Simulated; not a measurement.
Consider CaMg.

The calculation's input:

```
crystal:
  lattice:
    - [3.9227047891, 0.0, 0.0]
    - [0.0, 3.9227047891, 0.0]
    - [0.0, 0.0, 3.9227047891]
  atoms:
    - { symbol: Ca, position: [0.0042752911, 0.0, 0.0] }
    - { symbol: Mg, position: [0.4929502113, 0.5, 0.5] }
basis:
  ecutwfc: 520.0
kpoints:
  mp_grid: { grid: [12, 12, 12] }
hamiltonian:
  xc: lda
scf:
  occupations: { method: gaussian, width: 0.15 }
output:
  forces: true
  stress: true
  eigenvalues: true
  write_density: true
  write_potential: true
  elf: true
  volumetric_format: npy
```

Command:

```sh
dft run input.yaml --threads 1 --pin off --max-ram 2048MiB --backend cpu --events-out ev --progress --plain --runs-dir out
```

Below, planes, directions and counts refer to the conventional cell (a = 3.92 Å, b = 3.92 Å, c = 3.92 Å, α = 90.00°, β = 90.00°, γ = 90.00°).

Space group P4mm; a structure from a database of computed crystals, not necessarily the ambient phase; changed on purpose from its base cell (mode 4 frozen in at -0.027 Å, equal normal strain along x, y and z +0.0167).

Level of theory: DFT LDA, scalar-relativistic, plane waves, PAW.

### What will maps of the valence pseudo-density and electron localisation function show?

Ca–Mg (3.37 Å): ρ at the midpoint is about 0.08 e/Å³; the ELF is about 0.30 at the midpoint (no shared electron pair shows on this line).
Ca–Mg (3.42 Å): ρ at the midpoint is about 0.07 e/Å³; the ELF is about 0.35 at the midpoint (no shared electron pair shows on this line).

### Metal or insulator at this level of theory?

It is metallic or semimetallic at this level of theory: no gap opens.

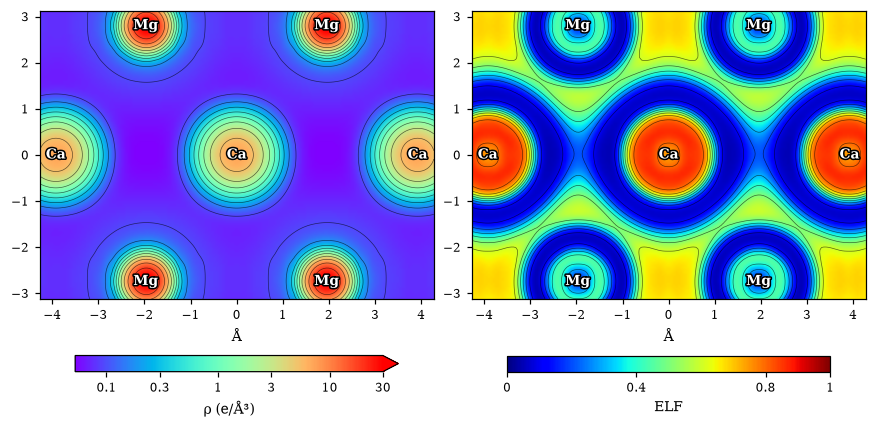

Computed valence pseudo-density and electron localisation function on the (101) plane of the conventional cell, in this order. 

The LDA single point behind this (2 atoms in its input) took 6 s (wall time) on one thread of AMD EPYC 9R45 (Zen 5), with a peak memory of 0.56 GiB. The host was shared, and the program was a development build.
